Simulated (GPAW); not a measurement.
**MgSe (F-43m): the Se K absorption edge**

Aim: the near-edge shape at the Se K edge of MgSe (F-43m), and what the core hole does to it.

Main program and level: GPAW 26.7.0; X-ray absorption from dipole matrix elements to empty bands, plane-wave PAW LDA.

## 1. Set-up

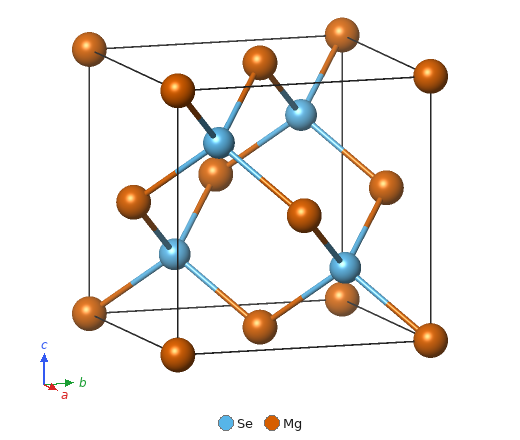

The starting structure, seen slightly off an axis (selenium blue, magnesium orange). This picture shows the conventional cell, with its axes. Bonds to atoms that aren't drawn are left out. Some periodic images of atoms are drawn too.

Coordinates:

```xyz
2
Lattice="0.0000 2.9689 2.9689 2.9689 0.0000 2.9689 2.9689 2.9689 0.0000" Properties=species:S:1:pos:R:3 pbc="T T T"
Se    4.4534    4.4534    4.4534
Mg    0.0000    0.0000    0.0000
```

## 2. Ground state of the crystal

The ground state comes first: it tells whether the system has a gap, which decides how the excited electron is treated.

scf.py

```python
import numpy as np
from ase import Atoms
from ase.parallel import parprint, paropen
from gpaw import GPAW, PW, FermiDirac, Mixer, MixerDif, setup_paths
from gpaw.test import gen
setup_paths.insert(0, '.')
gen('Se', name='nch1s', xcname='LDA', corehole=(1, 0, 0), write_xml=True)
from gpaw.mpi import world
world.barrier()

atoms = Atoms('SeMg',
    cell=[[0, 2.96892769, 2.96892769],
     [2.96892769, 0, 2.96892769],
     [2.96892769, 2.96892769, 0]],
    scaled_positions=[[0.75, 0.75, 0.75],
     [0, 0, 0]],
    pbc=True)
atoms.calc = calc = GPAW(legacy_gpaw=True, mode=PW(430, force_complex_dtype=True), xc='LDA', setups={0: 'nch1s'},
    kpts={'size': (7, 7, 7), 'gamma': True}, occupations=FermiDirac(0.05),
    charge=0, mixer=Mixer(0.1, 5, 50), maxiter=150,
    convergence={'density': 0.0001, 'eigenstates': 1e-6}, txt='scf.txt')
energy = atoms.get_potential_energy() + calc.get_reference_energy()
ef = calc.get_fermi_level()
out = dict(energy=energy, fermi=ef, forces=atoms.get_forces().tolist())
parprint(f'all-electron energy {energy:.4f} eV, Fermi level {ef:.4f} eV')
ev = np.array([[calc.get_eigenvalues(k, s) for k in range(len(calc.get_ibz_k_points()))] for s in range(calc.get_number_of_spins())])
out['homo'], out['lumo'], out['counts'] = ev[ev < ef].max(), ev[ev > ef].min(), sorted(set((ev < ef).sum((0, 2)).tolist()))
out['filled'] = (ev[:, 0] < ef).sum(1).tolist()
import json
with paropen('out.json', 'w') as f:
    json.dump(out, f)
```

On the command line:

```console
$ OMP_NUM_THREADS=1 mpirun -n 4 gpaw python scf.py
```

Numbers of over 12 decimals in the logs are rounded to 6 here.

The log of the run:

```text
Input parameters:
  convergence: {density: 0.0001,
                eigenstates: 1e-06}
  kpts: {gamma: True,
         size: (7, 7, 7)}
  maxiter: 150
  mixer: {backend: pulay,
          beta: 0.1,
          method: separate,
          nmaxold: 5,
          weight: 50}
  mode: {ecut: 430.0,
         force_complex_dtype: True,
         name: pw}
  occupations: {fixmagmom: False,
                name: fermi-dirac,
                width: 0.05}
  setups: {0: nch1s}

Initialize ...

[... PAW data sets ...]

Reference energy: -71444.403651  # eV

Spin-paired calculation

[... convergence settings ...]
Symmetries present (total): 24
  [... symmetry matrices ...]

343 k-points: 7 x 7 x 7 Monkhorst-Pack grid
20 k-points in the irreducible part of the Brillouin zone
       k-points in crystal coordinates                weights
   0:     0.00000000    0.00000000    0.00000000          1/343
   1:     0.14285714    0.14285714    0.00000000          6/343
   2:     0.14285714    0.14285714    0.14285714          8/343
   3:     0.28571429    0.14285714    0.14285714         12/343
   4:     0.28571429    0.28571429    0.00000000          6/343
   5:     0.28571429    0.28571429    0.14285714         24/343
   6:     0.28571429    0.28571429    0.28571429          8/343
   7:     0.42857143   -0.28571429   -0.28571429         12/343
   8:     0.42857143    0.28571429   -0.42857143         48/343
   9:     0.42857143    0.28571429   -0.28571429         24/343
          ...
  19:     0.42857143    0.42857143    0.42857143          8/343

Wave functions: Plane wave expansion
  Cutoff energy: 430.000 eV
  Number of coefficients (min, max): 1046, 1073
  Pulay-stress correction: 0.000000 eV/Ang^3 (de/decut=0.000000)
  Using FFTW library
  Wavefunction extrapolation:
    Improved wavefunction reuse through dual PAW basis

Occupation numbers: Fermi-Dirac:
  width: 0.0500  # eV

Eigensolver
   Davidson(niter=2)

Densities:
  Coarse grid: 21*21*21 grid
  Fine grid: 42*42*42 grid
  Total Charge: 0.000000

Density mixing:
  Method: separate
  Backend: pulay
  Linear mixing parameter: 0.1
  old densities: 5
  Width of damping distribution: 1.1
  Damping of long wavelength oscillations: 50

[... Hamiltonian set-up ...]
Number of atoms: 2
Number of atomic orbitals: 12
Number of bands in calculation: 12
Number of valence electrons: 16
Bands to converge: occupied

... initialized

Initializing position-dependent things.

Density initialized from atomic densities
Creating initial wave functions:
  12 bands from LCAO basis set

                     Se

       Mg

Atomic positions and initial magnetic moments

Positions:
   0 Se     4.453392    4.453392    4.453392    ( 0.0000,  0.0000,  0.0000)
   1 Mg     0.000000    0.000000    0.000000    ( 0.0000,  0.0000,  0.0000)

Unit cell:
           periodic     x           y           z      points  spacing
  1. axis:    yes    0.000000    2.968928    2.968928    21     0.1632
  2. axis:    yes    2.968928    0.000000    2.968928    21     0.1632
  3. axis:    yes    2.968928    2.968928    0.000000    21     0.1632

  Lengths:   4.198698   4.198698   4.198698
  Angles:   60.000000  60.000000  60.000000

Effective grid spacing dv^(1/3) = 0.1781

iter:   1    -8.799699
iter:   2    -8.688584   -1.11  -1.11
iter:   3    -8.490610   -1.27  -1.19
iter:   4    -8.489193   -2.20  -1.58
iter:   5    -8.487245c  -2.85  -1.76
iter:   6    -8.486891c  -3.49  -2.67
iter:   7    -8.486959c  -4.41  -3.10
iter:   8    -8.486828c  -4.85  -2.92
iter:   9    -8.486828c  -5.70  -3.81
iter:  10    -8.486830c  -6.09c -3.76
iter:  11    -8.486828c  -6.57c -3.91
iter:  12    -8.486828c  -7.02c -4.45c

Converged after 12 iterations.

Dipole moment: (3.163882, 3.163882, 3.163882) |e|*Ang

Energy contributions relative to reference atoms: (reference = -71444.403651)

Kinetic:         +9.754949
Potential:       -8.809240
External:        +0.000000
XC:              -9.315461
Entropy (-ST):   -0.000000
Local:           -0.117076
SIC:             +0.000000
--------------------------
Free energy:     -8.486828
Extrapolated:    -8.486828

Showing only first 2 kpts
 Kpt  Band  Eigenvalues  Occupancy
  0     6      1.78633    2.00000
  0     7      1.78633    2.00000
  0     8      4.19863    0.00000
  0     9      8.80265    0.00000

  1     6      1.52785    2.00000
  1     7      1.52785    2.00000
  1     8      5.46537    0.00000
  1     9      8.06037    0.00000

Fermi level: 2.77954

Gap: 2.412 eV
Transition (v -> c):
  (s=0, k=0, n=7, [0.00, 0.00, 0.00]) -> (s=0, k=0, n=8, [0.00, 0.00, 0.00])
No difference between direct/indirect transitions

Forces in eV/Ang:
  0 Se    0.00000    0.00000    0.00000
  1 Mg    0.00000   -0.00000    0.00000
Scalar-relativistic atomic LDA calculation for Se (Selenium, Z=34)
Core hole in 1s state (1s occupation: 2.0)
600 radial gridpoints.
|------------------------------------------------|
|------------------------------------------------|
[... the atom generator's iteration count ...]

Energy contributions:
-------------------------
Kinetic:    +2473.673807
XC:           -84.568572
Potential:  -4815.191637
-------------------------
Total:      -2426.086403

state      eigenvalue         ekin         rmax
-----------------------------------------------
1s^2.0 :  -458.454063   585.610500        0.029
2s^2.0 :   -58.944272   113.958427        0.165
2p^6.0 :   -51.926385   111.024402        0.132
3s^2.0 :    -7.811225    26.858720        0.503
3p^6.0 :    -5.612216    24.321149        0.500
3d^10.0:    -1.962010    19.216000        0.451
4s^2.0 :    -0.642093     3.714776        1.502
4p^4.0 :    -0.244602     2.288913        1.798
-----------------------------------------------
(units: Bohr and Hartree)

Generating PAW setup
Kinetic energy of the core from tauc = 2487.595922257786
Cutoffs:
rc(s)=1.600
rc(p)=1.900
rc(d)=1.600
rc(vbar)=1.440
rc(comp)=1.600
rc(nct)=1.900

Kinetic energy of the core states: 2457.088603
Charge: 0.0
Core electrons: 28.0
Valence electrons: 6.0
Pseudo-core charge: 1.089569
Shape function alpha=3.906
Pseudo-electron charge 7.390631
state    eigenvalue         norm
--------------------------------
4s(2) :    -0.642093     1.095786
*s    :     0.357907
4p(4) :    -0.244602     1.027373
*p    :     0.755398
*d    :     0.000000
--------------------------------

Diagonalizing with gridspacing h=0.050

state   all-electron     PAW
-------------------------------
4s:      -0.642093    -0.642657
4p:      -0.244602    -0.244988
*d:                    0.040490
*f:                    0.073581
-------------------------------
all-electron energy -71452.8905 eV, Fermi level 2.7795 eV
```

It took 3.8 s on 4 MPI ranks of Intel Xeon 6975P-C (Granite Rapids), shared host; peak memory 0.17 GiB.

The mesh shows a gap of 2.41 eV, so the hole is first treated in a charged cell, without the excited electron.

## 3. Spectrum without a core hole, Se atom 1

This cheap baseline ignores the attraction of the hole: it shows the absorber's empty states as they are in the ground state. The data set with a hole of occupation 0 only carries the core orbital.

The absorber has 4 Mg at 2.57 Å (tetrahedral, site symmetry -43m).

xas.py

```python
import numpy as np
from ase import Atoms
from ase.parallel import parprint, paropen
from gpaw import GPAW, PW, FermiDirac, Mixer, MixerDif, setup_paths
from gpaw.test import gen
setup_paths.insert(0, '.')
gen('Se', name='nch1s', xcname='LDA', corehole=(1, 0, 0), write_xml=True)
from gpaw.mpi import world
world.barrier()

atoms = Atoms('SeMg',
    cell=[[0, 2.96892769, 2.96892769],
     [2.96892769, 0, 2.96892769],
     [2.96892769, 2.96892769, 0]],
    scaled_positions=[[0.75, 0.75, 0.75],
     [0, 0, 0]],
    pbc=True)
atoms.calc = calc = GPAW(legacy_gpaw=True, mode=PW(430, force_complex_dtype=True), xc='LDA', setups={0: 'nch1s'},
    kpts={'size': (7, 7, 7), 'gamma': True}, occupations=FermiDirac(0.02),
    charge=0, mixer=Mixer(0.1, 5, 50), maxiter=150,
    convergence={'density': 0.0001, 'eigenstates': 1e-6}, txt='scf.txt')
energy = atoms.get_potential_energy() + calc.get_reference_energy()
ef = calc.get_fermi_level()
out = dict(energy=energy, fermi=ef, forces=atoms.get_forces().tolist())
parprint(f'all-electron energy {energy:.4f} eV, Fermi level {ef:.4f} eV')
ev = np.array([[calc.get_eigenvalues(k, s) for k in range(len(calc.get_ibz_k_points()))] for s in range(calc.get_number_of_spins())])
out['homo'], out['lumo'], out['counts'] = ev[ev < ef].max(), ev[ev > ef].min(), sorted(set((ev < ef).sum((0, 2)).tolist()))
out['filled'] = (ev[:, 0] < ef).sum(1).tolist()

from ase.units import Ha
from gpaw.xas import dipole_matrix_elements
nb = int(calc.get_number_of_electrons() / 2) + 34
top = nb
nscf = calc.fixed_density(kpts={'size': (6, 6, 6), 'gamma': True},
    convergence={'eigenstates': 1.0}, txt='nscf.txt')
nscf.diagonalize_full_hamiltonian(nbands=nb)
cell = atoms.cell.array
ops = [cell.T @ U.T @ np.linalg.inv(cell.T) for U in nscf.wfs.kd.symmetry.op_scc]
filled = [8]  # bands filled in the ground state, by spin
E = np.arange(-25, 34, 0.1)
fwhm = np.interp(E, [4, 25], [2.33, 3.5])
Y, X, zero, highest = 0, 0, 1e9, 1e9
for spin in range(nscf.get_number_of_spins()):
    wfs = nscf.wfs
    mine = wfs.bd.get_slice()  # this rank's bands
    A = dipole_matrix_elements(wfs.setups[0])
    eps = np.zeros((wfs.kd.nibzkpts, nb))
    d = np.zeros((3, A.shape[1], wfs.kd.nibzkpts, nb), complex)
    for kpt in wfs.kpt_u:
        if kpt.s == spin and 0 in kpt.P_ani:
            eps[kpt.k, mine] = kpt.eps_n * Ha
            d[:, :, kpt.k, mine] = (kpt.weight * wfs.nspins / 2) ** 0.5 * np.inner(A, kpt.P_ani[0])
    world.sum(eps)
    world.sum(d)
    T = np.einsum('amkn,bmkn->abkn', d, d.conj()).real
    T = sum(np.einsum('ai,ijkn,bj->abkn', R, T, R) for R in ops) / len(ops)
    empty = np.ones_like(eps, bool) & (np.arange(nb) >= filled[spin])
    zero, highest = min(zero, eps[empty].min()), min(highest, eps[:, top - 1].min())
    lines = [(eps, T, empty)] if spin == 0 else lines + [(eps, T, empty)]
for eps, T, empty in lines:
    f = np.einsum('aakn->akn', T).reshape(3, -1)
    x = eps.ravel() - zero
    w = np.interp(x, E, fwhm) / 2.35482
    g = np.exp(-0.5 * ((E[:, None] - x) / w) ** 2) / (w * (2 * np.pi) ** 0.5)
    Y = Y + (f * empty.ravel()) @ g.T
    X = X + (f * ~empty.ravel()) @ g.T
out.update(E=E.round(2).tolist(), xas=Y.tolist(), xes=X.tolist(), zero=zero, valid=highest - zero, nk=len(eps), nb=nb)
for i in range(0, len(E), 10):
    parprint(f'{E[i]:7.2f}', *(f'{v:10.3e}' for v in Y[:, i]))
import json
with paropen('out.json', 'w') as f:
    json.dump(out, f)
```

On the command line:

```console
$ OMP_NUM_THREADS=1 mpirun -n 4 gpaw python xas.py
```

The log of the run:

```text
Input parameters:
  convergence: {density: 0.0001,
                eigenstates: 1e-06}
  kpts: {gamma: True,
         size: (7, 7, 7)}
  maxiter: 150
  mixer: {backend: pulay,
          beta: 0.1,
          method: separate,
          nmaxold: 5,
          weight: 50}
  mode: {ecut: 430.0,
         force_complex_dtype: True,
         name: pw}
  occupations: {fixmagmom: False,
                name: fermi-dirac,
[...]
*p    :     0.755398
*d    :     0.000000
--------------------------------

Diagonalizing with gridspacing h=0.050

state   all-electron     PAW
-------------------------------
4s:      -0.642093    -0.642657
4p:      -0.244602    -0.244988
*d:                    0.040490
*f:                    0.073581
-------------------------------
all-electron energy -71452.8905 eV, Fermi level 2.4795 eV
[...]
32.00  6.737e-08  6.737e-08  6.737e-08
  33.00  6.589e-08  6.589e-08  6.589e-08
[key lines of the parts left out:]
Converged after 12 iterations.
Dipole moment: (3.163882, 3.163882, 3.163882) |e|*Ang
Free energy:     -8.486828
Fermi level: 2.47954
```

The job ended after 10 s (4 MPI ranks; peak memory 0.3 GiB; 40 s of CPU time).

The Se K spectrum, Se atom 1, no core hole (energy from the lowest empty level; intensity scaled to a mean of 1 over the first 20 eV):

```tsv
E (eV)	intensity
-2.0	0.00
-0.5	0.02
1.0	0.25
2.5	0.81
4.0	1.21
5.5	1.56
7.0	1.32
8.5	0.96
10.0	0.80
11.5	0.78
13.0	1.00
14.5	1.20
16.0	0.96
17.5	1.09
19.0	1.17
20.5	0.91
22.0	0.97
23.5	1.17
25.0	0.98
26.5	0.69
28.0	0.61
29.5	0.66
31.0	0.68
```

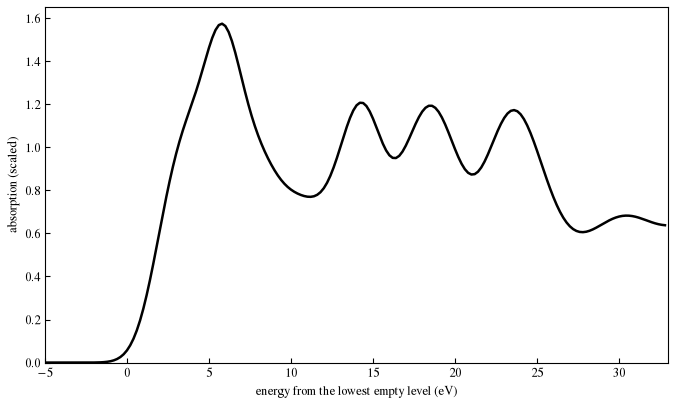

The Se K edge, Se atom 1, no core hole: main maxima at 5.8, 14.2 and 18.4 eV.

Main maxima below 30 eV (height): 5.8 eV (1.57), 14.2 eV (1.21), 18.4 eV (1.19) and 23.6 eV (1.17). A K edge sees empty p states on the absorber.

The same matrix elements for filled bands give the Se K emission of Se atom 1 (ground-state approximation; energy from the lowest empty level, largest value 1):

```tsv
E (eV)	emission
-24.0	0.00
-22.5	0.00
-21.0	0.00
-19.5	0.00
-18.0	0.00
-16.5	0.00
-15.0	0.00
-13.5	0.00
-12.0	0.00
-10.5	0.00
-9.0	0.00
-7.5	0.02
-6.0	0.25
-4.5	0.75
-3.0	0.94
-1.5	0.26
0.0	0.01
1.5	0.00
3.0	0.00
```

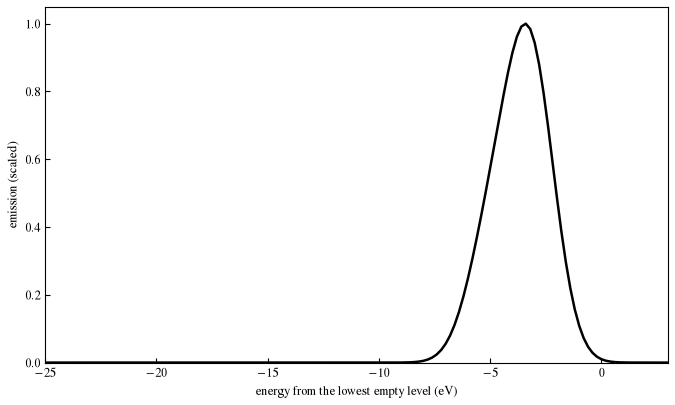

X-ray emission from the filled bands.

Emission maxima: -3.4 eV (1.00).

## 4. Reference energy of the supercell

The photon energy needs a difference of total energies, so the cell and mesh of the coming hole run are first run without a hole.

Edit scf.py of step 2 so:

```diff
@@ -10,11 +10,17 @@
 
-atoms = Atoms('SeMg',
-    cell=[[0, 2.96892769, 2.96892769],
-     [2.96892769, 0, 2.96892769],
-     [2.96892769, 2.96892769, 0]],
+atoms = Atoms('Se4Mg4',
+    cell=[[0, 0, 5.93785539],
+     [5.93785539, 0, 0],
+     [0, 5.93785539, 0]],
     scaled_positions=[[0.75, 0.75, 0.75],
-     [0, 0, 0]],
+     [0.75, 0.25, 0.25],
+     [0.25, 0.25, 0.75],
+     [0.25, 0.75, 0.25],
+     [0, 0, 0],
+     [0, 0.5, 0.5],
+     [0.5, 0.5, 0],
+     [0.5, 0, 0.5]],
     pbc=True)
 atoms.calc = calc = GPAW(legacy_gpaw=True, mode=PW(430, force_complex_dtype=True), xc='LDA', setups={0: 'nch1s'},
-    kpts={'size': (7, 7, 7), 'gamma': True}, occupations=FermiDirac(0.05),
+    kpts={'size': (3, 3, 3), 'gamma': True}, occupations=FermiDirac(0.02),
     charge=0, mixer=Mixer(0.1, 5, 50), maxiter=150,
```

On the command line:

```console
$ OMP_NUM_THREADS=1 mpirun -n 4 gpaw python scf.py
```

The log of the run:

```text
Input parameters:
  convergence: {density: 0.0001,
                eigenstates: 1e-06}
  kpts: {gamma: True,
         size: (3, 3, 3)}
  maxiter: 150
  mixer: {backend: pulay,
          beta: 0.1,
          method: separate,
          nmaxold: 5,
          weight: 50}
  mode: {ecut: 430.0,
         force_complex_dtype: True,
         name: pw}
  occupations: {fixmagmom: False,
                name: fermi-dirac,
[...]
4s(2) :    -0.642093     1.095786
*s    :     0.357907
4p(4) :    -0.244602     1.027373
*p    :     0.755398
*d    :     0.000000
--------------------------------

Diagonalizing with gridspacing h=0.050

state   all-electron     PAW
-------------------------------
4s:      -0.642093    -0.642657
4p:      -0.244602    -0.244988
*d:                    0.040490
*f:                    0.073581
-------------------------------
all-electron energy -285811.5562 eV, Fermi level 2.4795 eV
[key lines of the parts left out:]
Converged after 13 iterations.
Dipole moment: (0.000017, 0.000017, 0.000017) |e|*Ang
Free energy:    -33.941607
Fermi level: 2.47954
```

The job ended after 6.7 s (4 MPI ranks; peak memory 0.2 GiB).

Reference energy: -285811.556 eV with the cores included.

(Part 1 of 3 ends here.)

[Banner, clock and machine lines of the logs are left out without a mark of their own.]

[Logs are printed without paths, hosts, clocks, repeated set-up lines and the standing remarks that a program may print on its own settings, such as how far it seeks lower states.]

[Hosts, paths, dates, database ids (printed as entryN), source tags and the programs' standing remarks are cut or masked in the printed files.]

[Lists of maxima count a maximum above −3 eV only where it reaches 4 % of the highest in the window and stands out from its surroundings by 2 % of it (1.5 % where it reaches 55 %); shoulders and weaker maxima are passed over, and of the rest the first, up to two pre-edge ones and the few strongest are named.]
